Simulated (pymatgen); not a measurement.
# Powder pattern of Cs

Cs is cubic, space group Im3̄m (No. 229). This is a computed pattern, not a measured one: kinematic X-ray intensities for Cu Kα radiation (1.5418 Å) from 5° to 80°, with the atoms at rest and neutral spherical atoms. Lines under 0.5 % of the strongest are left out. Each line is drawn as a peak 0.30° wide.

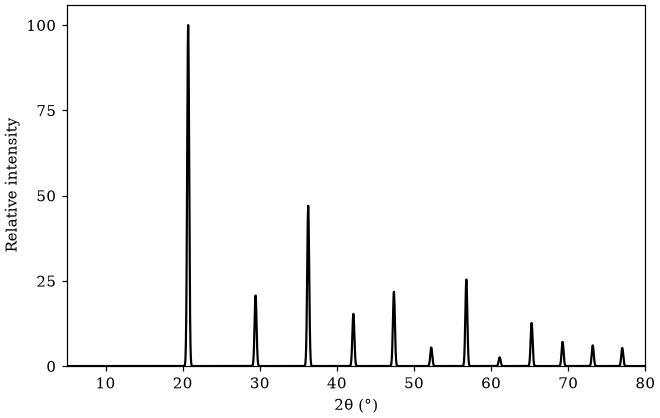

**Which spacing of lattice planes gives the strongest line?** d = λ / (2 sin θ) = 1.5418 / (2 × sin 10.350°) = 4.291 Å; the planes are (110).

**Where would the line at 56.78° stand with Mo Kα radiation (0.71073 Å)?** The spacing stays at 1.621 Å, so sin θ = 0.71073 / (2 × 1.621) = 0.2191 and 2θ = 25.3°.

**The line at 56.78° is (321). How long is the edge of the cubic cell?** a = d√14 = 1.621 × 3.742 = 6.07 Å.

Cost of the run (pymatgen, X-ray powder pattern, Cs): 2.9 s of wall time on 1 thread of Arm Neoverse N1, shared host.
